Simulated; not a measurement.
# Mn2InCu4Sn: what the electrons do

Space group R-3m; the calculation finds a residual pressure of about −5 GPa at this fixed cell; spin-polarised. Net moment 7.7 μB in the 8-atom cell of the calculation; other magnetic orders weren't tried. The cell comes from a database of computed structures, not from a measurement.

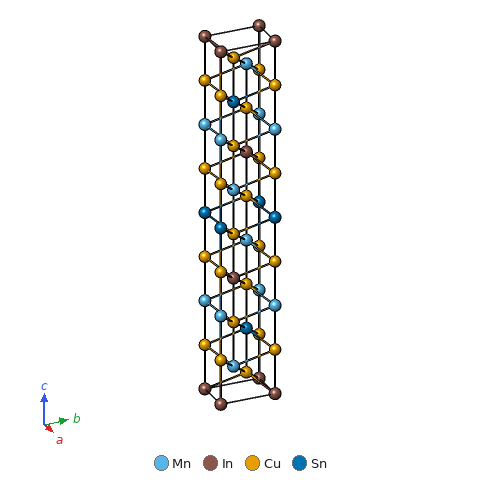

The conventional cell.

```yaml
crystal:
  lattice:
    - [4.38672, 0.00000, 0.00000]
    - [-2.19336, 3.79901, 0.00000]
    - [0.00000, 0.00000, 21.50804]
  atoms:
    - { symbol: Mn, position: [0.00000, 0.00000, 0.74982] }
    - { symbol: Mn, position: [0.66667, 0.33333, 0.08316] }
    - { symbol: Mn, position: [0.33333, 0.66667, 0.41649] }
    - { symbol: Mn, position: [0.66667, 0.33333, 0.58351] }
    - { symbol: Mn, position: [0.33333, 0.66667, 0.91684] }
    - { symbol: Mn, position: [0.00000, 0.00000, 0.25018] }
    - { symbol: In, position: [0.66667, 0.33333, 0.33333] }
    - { symbol: In, position: [0.33333, 0.66667, 0.66667] }
    - { symbol: In, position: [0.00000, 0.00000, 0.00000] }
    - { symbol: Cu, position: [0.66667, 0.33333, 0.70827] }
    - { symbol: Cu, position: [0.00000, 0.00000, 0.37494] }
    - { symbol: Cu, position: [0.33333, 0.66667, 0.04160] }
    - { symbol: Cu, position: [0.00000, 0.00000, 0.87504] }
    - { symbol: Cu, position: [0.66667, 0.33333, 0.20838] }
    - { symbol: Cu, position: [0.33333, 0.66667, 0.54171] }
    - { symbol: Cu, position: [0.66667, 0.33333, 0.45829] }
    - { symbol: Cu, position: [0.33333, 0.66667, 0.79162] }
    - { symbol: Cu, position: [0.00000, 0.00000, 0.12496] }
    - { symbol: Cu, position: [0.66667, 0.33333, 0.95840] }
    - { symbol: Cu, position: [0.00000, 0.00000, 0.62506] }
    - { symbol: Cu, position: [0.33333, 0.66667, 0.29173] }
    - { symbol: Sn, position: [0.66667, 0.33333, 0.83333] }
    - { symbol: Sn, position: [0.00000, 0.00000, 0.50000] }
    - { symbol: Sn, position: [0.33333, 0.66667, 0.16667] }
```

The calculation used an electronic-structure code, DFT PBEsol, scalar-relativistic, plane waves, PAW.

Core electrons are frozen (PAW), so the maps are meaningful between the atoms, not at the nuclei.

## 1. Bonding charge

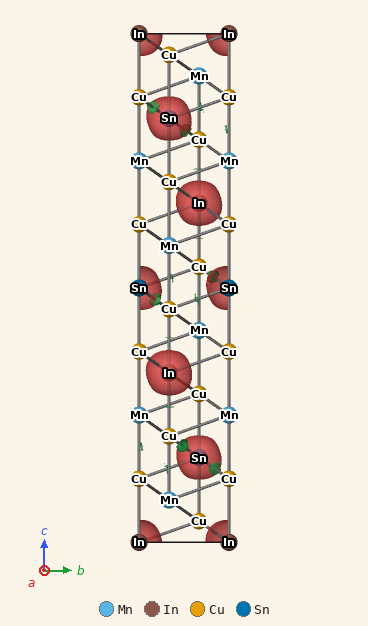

Density of the crystal less the sum of free-atom densities: green surfaces at +0.03 and red ones at −0.03 e/Å³, in the conventional cell seen along the a axis (the regions close to the nuclei are left out). Cores are masked to 0.9 Å (Mn), 0.9 Å (In), 0.9 Å (Cu) and 0.9 Å (Sn).

**Describe the bonding charge.**

Cu–Mn (2.68 Å): Δρ is +0.03 e/Å³ at the midpoint. Cu–In (2.69 Å): Δρ is +0.03 e/Å³ at the midpoint. Cu–Sn (2.69 Å): Δρ is +0.03 e/Å³ at the midpoint. In–Mn (3.10 Å): Δρ is +0.009 e/Å³ at the midpoint. Over the whole cell, outside the masked cores, the largest gain, 0.03 e/Å³, lies 1.2 Å from a copper nucleus and 1.5 Å from a tin one, and the largest loss lies at the edge of the masked core of In. The rearranged charge, half the integral of |Δρ|, is about 0.20 e an atom. Bader charges: Mn +0.50, In +0.19, Cu −0.33 and Sn +0.11 e. Among metals such charges hang on how the charge between the atoms is shared out.

## 2. Taking out a sublattice

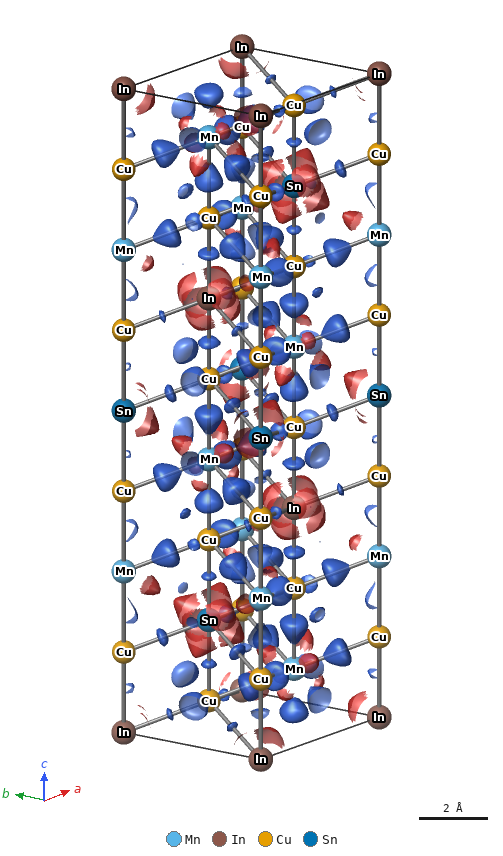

Density of the crystal less the densities of its Cu sublattice and of the rest (Mn, In and Sn), each computed alone with the atoms in place (the rest with spin, the Cu sublattice with): blue surfaces at +0.03 and red ones at −0.03 e/Å³, in the conventional cell seen at an oblique angle (the regions close to the nuclei are left out). Cores are masked to 0.9 Å (Mn), 0.9 Å (In), 0.9 Å (Cu) and 0.9 Å (Sn).

**How does charge move when the Cu sublattice is put in?**

Over the whole cell, outside the masked cores, the largest gain, 0.04 e/Å³, lies 1.3 Å from a copper nucleus and 1.4 Å from a manganese one, and the largest loss lies at the edge of the masked core of Mn. About 0.3 e is rearranged for each Cu atom. By Bader's partition Cu carries −0.33 e, so it takes electrons from the rest. Among metals such charges hang on how the charge between the atoms is shared out.

**What is E(crystal) − E(Cu sublattice) − E(rest) for each Cu atom?**

E(crystal) − E(Cu sublattice) − E(rest) is −2.9 eV for each Cu atom (negative: bound). The references are the frozen sublattices, not the elements, so this isn't a formation energy.

## 3. Change of volume

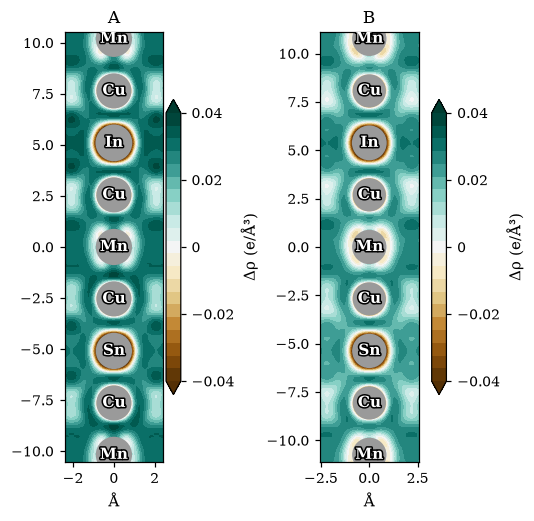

Mn2InCu4Sn: deformation density on the (100) plane of the conventional cell at two volumes, with the same fractional coordinates and one colour scale. Grey discs cover the cores.

**How do the two volumes compare, and how does the bonding charge respond?**

B is the larger cell: A has 85 % of the volume of B.
- From B to A, Cu–Mn goes from 2.68 to 2.54 Å, and Δρ at its midpoint from +0.03 to +0.04 e/Å³.
- From B to A, Cu–In goes from 2.69 to 2.54 Å, and Δρ at its midpoint from +0.027 to +0.030 e/Å³.
- From B to A, Cu–Sn goes from 2.69 to 2.55 Å, and Δρ at its midpoint from +0.030 to +0.033 e/Å³.
- The pressure is −5 GPa in B and 19 GPa in A.
- The rearranged charge is 0.20 e an atom in B and 0.21 e in A.
- The net moment is 7.69 μB a cell in B and 7.08 μB in A.

## 4. Putting it together

The two pressures give a mean stiffness −ΔP/Δln V of about 148 GPa over this range, with the atoms held at their fractional positions.

Run times: 94 s (base cell), 27 s (the rest), 36 s (sublattice Cu) and 95 s (scaled cell), on 2 threads of AMD EPYC 9R45 96-Core Processor (Zen 5), with other jobs on the host.
